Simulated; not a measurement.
Run report: NiTe$_{2}$, single-point calculation

System: NiTe$_{2}$ (3 atoms in the cell).
Method: DFT, PBEsol, PAW with the program's default frozen-core files, scalar-relativistic, spin-polarised.

The structure derives from an entry of the Crystallography Open Database. It belongs to a series of runs on one base structure; here: field of 1000 T on the spins, PAW files. Figures and captions count atoms from 1; the log counts them from 0 in places.

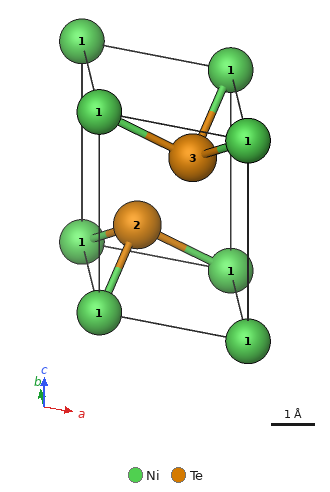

Fig. 1: The structure as given in the input (ball-and-stick view of the cell of the calculation, seen at an oblique angle; atoms are numbered from 1 in the order of the input). An atom can appear more than once, as a periodic image.

### The input
```yaml
crystal:
  lattice:
    - [3.861, 0.0, 0.0]
    - [-1.9305, 3.343724084, 0.0]
    - [0.0, 0.0, 5.297]
  atoms:
    - { symbol: Ni, position: [0.0, 0.0, 0.0], spin: 0.05 }
    - { symbol: Te, position: [0.3333333333, 0.6666666667, 0.25] }
    - { symbol: Te, position: [0.6666666667, 0.3333333333, 0.75] }
magnetization:
  spin_polarized: true
  magnetic_field: 1000
kpoints:
  mp_grid: { grid: [9, 9, 6] }
scf:
  occupations: { method: fermi_dirac, width: 0.05 }
  convergence: { dr2_threshold: 1.0e-10 }
  lower_state_search: "off"
hamiltonian:
  xc: pbesol
  pseudopotentials: { kind: paw }
output:
  forces: true
  stress: true
  eigenvalues: true
```

Machine: 2 threads of Arm Neoverse V2, 24 GiB of memory available, shared host.

Command:
```bash
dft run input.yaml --threads 2 --pin off --max-ram 6144MiB --backend cpu --events-out ev --progress --plain --runs-dir out
```

### Output
```
Engine: dft, aarch64-unknown-linux-gnu
Pseudopotentials: kind: paw
Pseudopotential: Ni, paw, valence charge 18, recommended cutoff 420 eV (normal), Ni.paw
Pseudopotential: Te, paw, valence charge 16, recommended cutoff 420 eV (normal), Te.paw
Functional definition: PBEsol
  exchange = pbesol_x
  correlation = pbesol_c
Crystal: 3 atoms, lattice volume = 68.385 Å³
Basis set: ecut = 420 eV, 1325 PW (Γ), exchange–correlation on 54×54×72 points (8 copies of the dense FFT grid, shifted against one another)
Bands: 31, of which v1, the nominal top of the filled ones, is band 25 counted from 1 (24 counted from 0)
Symmetry: 12 space group operations
Space group: P-3m1 (ITA 164), of the structure as read, at distance tolerance 4.1e-5 Å
Magnetic group: BNS 164.85 (UNI 1315), of the structure as read, at distance tolerance 4.1e-5 Å
k-points: 62 of 486
Non-local potential: Ni, projectors of the file, l = 0: 3, l = 1: 2, l = 2: 3, l = 3: 1
Non-local potential: Te, projectors of the file, l = 0: 2, l = 1: 2, l = 2: 2, l = 3: 2
PAW form: soft (Blöchl's): semilocal exchange-correlation on the pseudo side does not see the compensation charge
PAW frozen core: Ni, regenerated for the run's functional, and the local potential with it (the file was generated under x = pbe(κ = 0.804, μ = 0.2195149727645171), c = pbe(β = 0.06672455060314922))
PAW frozen core: Te, regenerated for the run's functional, and the local potential with it (the file was generated under x = pbe(κ = 0.804, μ = 0.2195149727645171), c = pbe(β = 0.06672455060314922))
PAW one-centre angular grid: Ni, 590 points (default); XC on 64 Gauss nodes
PAW one-centre angular grid: Te, 590 points (default); XC on 64 Gauss nodes
Initial density: superposition of atomic densities (chi_scale 0.1, normalization cell)
Starting moments: Σ|m| = 0.05 μB on 1 of 3 sites
Magnetic field: 1000 T along the axis of the moments, on the spin alone (57.8838 meV per μB along it)
Initial wavefunctions: pseudopotential atomic-orbital guess
Functional: x = pbesol(κ = 0.804, μ = 0.12345679012345678), c = pbesol(β = 0.046)
SCF iter   1: F=—  HF=-19610.759170 eV  |F-HF|=—  |Δ(HF+E_count)|=         —  Δρ=7.28e-2 (↑6.94e-2 ↓7.28e-2)  dr2=1.53e1  dr2_m=1.99e-3  M=0.096 μB ∫|m|=0.096 μB  β_m=0.30  ethr=3.10e-3  ⟨swp⟩=6.7  Hψ=16044  notcnv=0
preconditioner: auto → Kerker (q_TF=auto, 2.590 Å⁻¹)  [metal: Δε(μ)=0.025 eV  Ē_g=9.600 eV  σ=0.050 eV  W_gap=0.12  n_scr=22 (ndim 8)  ℏωp=21.1 eV  f_vac=0.004  D(μ)=1.58/eV (n_scr^D=8)]
spin=Collinear: Kerker preconditioning applied to the charge; magnetization (m = ρ↑ − ρ↓) channel mixes plain (no charge-response kernel on spin).
SCF iter   2: F=—  HF=-19609.424283 eV  |F-HF|=—  |Δ(HF+E_count)|=    1.33e0  Δρ=3.79e-2 (↑3.59e-2 ↓3.79e-2)  dr2=1.75e0  dr2_m=8.06e-4  M=0.112 μB ∫|m|=0.112 μB  β_m=1.00  ethr=3.10e-3  ⟨swp⟩=3.6  Hψ=9290  notcnv=0  defer=97
SCF iter   3: F=—  HF=-19609.114789 eV  |F-HF|=—  |Δ(HF+E_count)|=   3.09e-1  Δρ=1.86e-2 (↑1.79e-2 ↓1.86e-2)  dr2=2.00e0  dr2_m=1.39e-4  M=0.127 μB ∫|m|=0.127 μB  β_m=0.30  ethr=3.10e-3  ⟨swp⟩=2.1  Hψ=6414  notcnv=0  defer=82
SCF iter   4: F=—  HF=-19609.088467 eV  |F-HF|=—  |Δ(HF+E_count)|=   2.63e-2  Δρ=4.98e-2 (↑4.60e-2 ↓4.98e-2)  dr2=5.55e0  dr2_m=2.37e-3  M=0.136 μB ∫|m|=0.136 μB  β_m=1.00  ethr=3.10e-3  ⟨swp⟩=3.3  Hψ=6248  notcnv=0  defer=82
SCF iter   5: F=—  HF=-19608.768316 eV  |F-HF|=—  |Δ(HF+E_count)|=   3.20e-1  Δρ=4.87e-3 (↑3.44e-3 ↓4.87e-3)  dr2=7.57e-2  dr2_m=4.64e-4  M=0.144 μB ∫|m|=0.144 μB  β_m=0.30  ethr=3.10e-3  ⟨swp⟩=2.5  Hψ=5689  notcnv=0  defer=60
SCF iter   6: F=—  HF=-19608.785298 eV  |F-HF|=—  |Δ(HF+E_count)|=   1.70e-2  Δρ=1.20e-2 (↑1.18e-2 ↓1.20e-2)  dr2=3.61e-1  dr2_m=3.11e-5  M=0.154 μB ∫|m|=0.154 μB  β_m=1.00  ethr=1.51e-4  ⟨swp⟩=3.0  Hψ=6093  notcnv=0  defer=66
SCF iter   7: F=—  HF=-19608.755953 eV  |F-HF|=—  |Δ(HF+E_count)|=   2.93e-2  Δρ=8.02e-3 (↑7.19e-3 ↓8.02e-3)  dr2=1.21e-1  dr2_m=1.16e-4  M=0.152 μB ∫|m|=0.152 μB  β_m=0.30  ethr=1.51e-4  ⟨swp⟩=2.8  Hψ=6185  notcnv=0  defer=80
SCF iter   8: F=—  HF=-19608.757208 eV  |F-HF|=—  |Δ(HF+E_count)|=   1.26e-3  Δρ=5.24e-3 (↑4.93e-3 ↓5.24e-3)  dr2=5.55e-2  dr2_m=1.77e-5  M=0.155 μB ∫|m|=0.155 μB  β_m=1.00  ethr=1.51e-4  ⟨swp⟩=2.0  Hψ=4657  notcnv=0  defer=80
SCF iter   9: F=—  HF=-19608.758937 eV  |F-HF|=—  |Δ(HF+E_count)|=   1.73e-3  Δρ=2.98e-3 (↑2.98e-3 ↓2.72e-3)  dr2=1.89e-2  dr2_m=1.11e-5  M=0.157 μB ∫|m|=0.157 μB  β_m=1.00  ethr=1.11e-4  ⟨swp⟩=2.0  Hψ=4169  notcnv=0  defer=80
SCF iter  10: F=—  HF=-19608.757996 eV  |F-HF|=—  |Δ(HF+E_count)|=   9.41e-4  Δρ=1.19e-3 (↑1.19e-3 ↓9.05e-4)  dr2=2.66e-3  dr2_m=1.39e-5  M=0.159 μB ∫|m|=0.159 μB  β_m=1.00  ethr=3.79e-5  ⟨swp⟩=1.0  Hψ=3764  notcnv=0  defer=80
SCF iter  11: F=—  HF=-19608.757717 eV  |F-HF|=—  |Δ(HF+E_count)|=   2.79e-4  Δρ=1.55e-4 (↑1.41e-4 ↓1.55e-4)  dr2=1.88e-5  dr2_m=8.76e-6  M=0.161 μB ∫|m|=0.161 μB  β_m=1.00  ethr=5.31e-6  ⟨swp⟩=1.0  Hψ=3768  notcnv=0  defer=80
SCF iter  12: F=—  HF=-19608.757741 eV  |F-HF|=—  |Δ(HF+E_count)|=   2.38e-5  Δρ=1.77e-4 (↑5.03e-5 ↓1.77e-4)  dr2=2.19e-5  dr2_m=3.67e-6  M=0.162 μB ∫|m|=0.162 μB  β_m=1.00  ethr=3.75e-8  ⟨swp⟩=2.5  Hψ=7218  notcnv=0  defer=80
SCF iter  13: F=—  HF=-19608.757746 eV  |F-HF|=—  |Δ(HF+E_count)|=   5.41e-6  Δρ=1.69e-4 (↑1.69e-4 ↓6.47e-5)  dr2=2.89e-5  dr2_m=1.85e-6  M=0.163 μB ∫|m|=0.163 μB  β_m=0.30  ethr=3.75e-8  ⟨swp⟩=2.0  Hψ=6274  notcnv=0  defer=80
Mixer restart at iter 13: flushing history
spin-set hold released at iteration 13 (site moments contracting): the magnetisation degrees of freedom join the quasi-Newton model from the next iteration; the mixer history was flushed
SCF iter  14: F=—  HF=-19608.757760 eV  |F-HF|=—  |Δ(HF+E_count)|=   1.32e-5  Δρ=1.24e-4 (↑5.78e-5 ↓1.24e-4)  dr2=3.29e-6  dr2_m=4.88e-6  M=0.163 μB ∫|m|=0.163 μB  β_m=0.47  ethr=3.75e-8  ⟨swp⟩=2.0  Hψ=4438  notcnv=0  defer=80
SCF iter  15: F=—  HF=-19608.757778 eV  |F-HF|=—  |Δ(HF+E_count)|=   1.80e-5  Δρ=2.36e-4 (↑2.36e-4 ↓3.55e-5)  dr2=3.86e-5  dr2_m=6.77e-6  M=0.164 μB ∫|m|=0.164 μB  β_m=0.14  ethr=6.57e-9  ⟨swp⟩=2.0  Hψ=6870  notcnv=0  defer=80
SCF iter  16: F=—  HF=-19608.757780 eV  |F-HF|=—  |Δ(HF+E_count)|=   2.26e-6  Δρ=1.25e-4 (↑8.19e-5 ↓1.25e-4)  dr2=1.31e-6  dr2_m=6.64e-6  M=0.164 μB ∫|m|=0.164 μB  β_m=0.45  ethr=6.57e-9  ⟨swp⟩=2.0  Hψ=6811  notcnv=0  defer=80
SCF iter  17: F=—  HF=-19608.757785 eV  |F-HF|=—  |Δ(HF+E_count)|=   5.51e-6  Δρ=6.17e-5 (↑7.50e-6 ↓6.17e-5)  dr2=2.54e-6  dr2_m=5.07e-7  M=0.166 μB ∫|m|=0.166 μB  β_m=0.61  ethr=2.62e-9  ⟨swp⟩=2.0  Hψ=5819  notcnv=0  defer=80
SCF iter  18: F=—  HF=-19608.757786 eV  |F-HF|=—  |Δ(HF+E_count)|=   9.04e-7  Δρ=1.73e-5 (↑1.25e-5 ↓1.73e-5)  dr2=5.38e-7  dr2_m=4.14e-9  M=0.166 μB ∫|m|=0.166 μB  β_m=0.60  ethr=2.62e-9  ⟨swp⟩=2.0  Hψ=4504  notcnv=0  defer=80
SCF iter  19: F=—  HF=-19608.757786 eV  |F-HF|=—  |Δ(HF+E_count)|=   2.89e-8  Δρ=3.32e-6 (↑3.19e-6 ↓3.32e-6)  dr2=1.75e-8  dr2_m=4.92e-11  M=0.166 μB ∫|m|=0.166 μB  β_m=0.80  ethr=1.08e-9  ⟨swp⟩=1.6  Hψ=4012  notcnv=0  defer=80
SCF iter  20: F=—  HF=-19608.757786 eV  |F-HF|=—  |Δ(HF+E_count)|=   2.62e-9  Δρ=1.48e-6 (↑1.36e-6 ↓1.48e-6)  dr2=4.22e-9  dr2_m=8.08e-12  M=0.166 μB ∫|m|=0.166 μB  β_m=0.90  ethr=3.51e-11  ⟨swp⟩=2.0  Hψ=4214  notcnv=0  defer=80
SCF iter  21: F=—  HF=-19608.757786 eV  |F-HF|=—  |Δ(HF+E_count)|=   1.28e-9  Δρ=1.50e-7 (↑1.48e-7 ↓1.50e-7)  dr2=1.13e-10  dr2_m=7.60e-14  M=0.166 μB ∫|m|=0.166 μB  β_m=0.95  ethr=8.44e-12  ⟨swp⟩=1.3  Hψ=3839  notcnv=0  defer=80
SCF iter  22: F=-19608.757786 eV  HF=-19608.757786 eV  |F-HF|=2.18e-11  |Δ(HF+E_count)|=  3.64e-12  Δρ=1.03e-7 (↑9.44e-8 ↓1.03e-7)  dr2=2.49e-11  dr2_m=2.37e-14  M=0.166 μB ∫|m|=0.166 μB  ethr=1.00e-12  ⟨swp⟩=7.5  Hψ=13796  notcnv=0
SCF 1 converged in 22 iterations: F = -19608.757786 eV  dr2 = 2.49e-11
  greatest PAW one-centre occupation: 1.001 electrons in one spin orbital (limit 2), on the Ni atom at site 0 (counted from 0), in its partial waves of l = 1
```

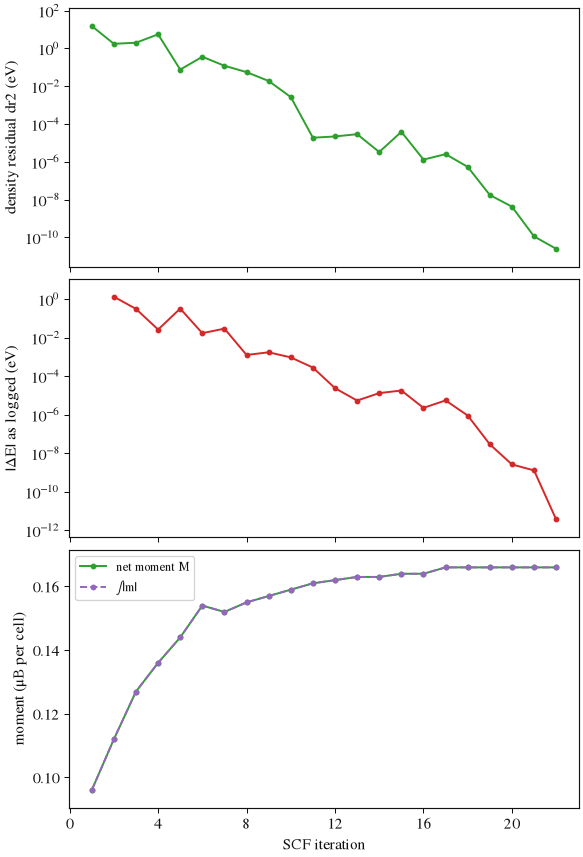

Fig. 2: Convergence of the self-consistent field: density residual dr2, size of the energy change and magnetic moment against the SCF iteration. The residual falls unevenly and jumps up by a factor of two or more 3 times on the way down. The net moment stays at 0.2 μB per cell.

```
SCF converged after 22 iterations
Magnetization: 0.1664 μB (25.0832 up, 24.9168 down)
Absolute magnetization: 0.1665 μB (∫|ρ↑−ρ↓|, with the PAW one-centre terms)
Spin contamination: 0.0005 ħ² per cell (⟨S²⟩ above its minimum at these occupations)
Per-site moments (μB) at R_I (Å): [(0.08315763690110274, 1.069540597423984), (0.019117994402645132, 1.069540597423984), (0.01911799440264524, 1.069540597423984)]
Free energy (F): -19608.757786 eV
Harris-Foulkes:  -19608.757786 eV  (|F-HF|=2.18e-11)
Internal energy: -19608.742799 eV  (E = F + TS)
E sigma→0 (E₀):  -19608.750293 eV
Entropy (-TS):   -0.014987 eV (-4.996 meV/atom)
Fermi energy:    12.134902 eV
--- Per-component energies (eV) ---
  E_band       = -822.377217
  E_kinetic    = 646.446463
  E_local      = -7031.526714  (includes V_loc(G=0)·N_el)
  E_nonlocal   = 23.513542
  E_hartree    = 3573.556600
  E_xc         = -331.704286
  E_vxc        = -318.349521  (∫ρ·V_xc dr)
  E_paw        = -10767.438829  (= ΣΔE_a)
  E_vpaw       = -1289.564243  (= ΣTr[D̂ρ^β])
  E_aug_tail   = 0.000167  (compensation charges beyond the density's cutoff)
  E_zeeman     = -0.009631  (= −μ_B·B·M)
  E_ewald      = -5722.527031
  E_core_change = 0.946919  (= ΣΔE_core)
  E_smearing   = -0.014987  (= −TS)
  E_closure    = -0.000000  (closes the sum)
  Σ components = -19608.757786   (vs F -19608.757786, Δ=0.00e0)
--- Forces (eV/Å), atoms counted from 1 ---
  atom   1  Ni     0.00000000    -0.00000000     0.00000000
  atom   2  Te    -0.00000000     0.00000000    -0.25787704
  atom   3  Te     0.00000000    -0.00000000     0.25787704
  max |Σ_I F_I| component: 2.89e-19 eV/Å
--- Stress (GPa, compression-positive) ---
       -3.028873       0.000000      -0.000000
        0.000000      -3.028873      -0.000000
       -0.000000       0.000000      -3.532527
  P = ⅓ Tr σ = -3.1968 GPa (-31.968 kbar)
--- Band table (eV; the first three rows and the last of 124) ---
  k-point 0 ↑: bands = ["-91.1335", "-51.6962", "-51.6962", "-51.6633", "-25.1195", "-25.1195", "-25.1181", "-25.1155", "-25.0972", "-25.0972", "-25.0801", "-25.0801", "-25.0795", "-25.0795", "-1.7056", "1.5889", "5.9720", "8.4605", "8.4605", "9.9210", "9.9210", "10.3844", "12.3482", "12.3482", "12.9708", "12.9708", "14.3427", "15.5946", "17.4322", "18.4842", "18.4842"]
  k-point 1 ↑: bands = ["-91.1335", "-51.6962", "-51.6962", "-51.6633", "-25.1183", "-25.1183", "-25.1180", "-25.1157", "-25.0993", "-25.0993", "-25.0804", "-25.0804", "-25.0782", "-25.0782", "-1.5811", "1.1773", "6.5779", "8.4848", "8.4848", "9.9175", "9.9175", "10.3838", "12.1554", "12.1554", "13.2022", "13.2022", "13.6280", "15.7643", "17.7046", "18.1686", "18.1686"]
  k-point 2 ↑: bands = ["-91.1335", "-51.6962", "-51.6962", "-51.6633", "-25.1175", "-25.1162", "-25.1150", "-25.1150", "-25.1042", "-25.1042", "-25.0803", "-25.0803", "-25.0768", "-25.0768", "-1.2276", "0.3811", "7.9041", "8.5352", "8.5352", "9.9116", "9.9116", "10.3612", "11.9037", "11.9037", "12.1999", "13.5426", "13.5426", "16.2407", "17.6764", "17.6764", "18.0046"]
  k-point 61 ↓: bands = ["-90.9174", "-51.4854", "-51.4854", "-51.4457", "-25.0001", "-25.0001", "-24.9898", "-24.9882", "-24.9809", "-24.9809", "-24.9549", "-24.9541", "-24.9541", "-24.9530", "1.0881", "1.0881", "6.7731", "6.7731", "7.0830", "8.3204", "9.7336", "9.7336", "10.2416", "10.5183", "10.5183", "14.2793", "14.2793", "18.9493", "18.9493", "19.2839", "19.7845"]
```

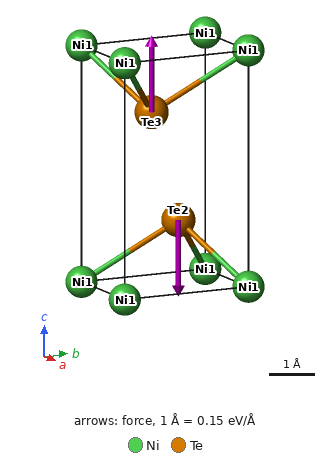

Fig. 3: Forces on the atoms as pink arrows (ball-and-stick view of the cell of the calculation, seen slightly off an axis; atoms are numbered from 1 in the order of the input). The largest act on Te2, Te3 (0.26 eV/Å). The geometry is not a stationary point of this energy.

### Summary

- outcome: converged
- space group (tolerance 0.01 Å): P-3m1 (164)
- electrons treated: 50
- free energy: −19608.7578 eV
- Fermi energy: 12.135 eV
- net moment of the cell: 0.17 μB
- integrated absolute moment: 0.17 μB
- pressure: −3.20 GPa
- largest force (length of the vector): 0.258 eV/Å
- wall time: 12 s (CPU time 24 s)
- peak memory: 0.48 GiB
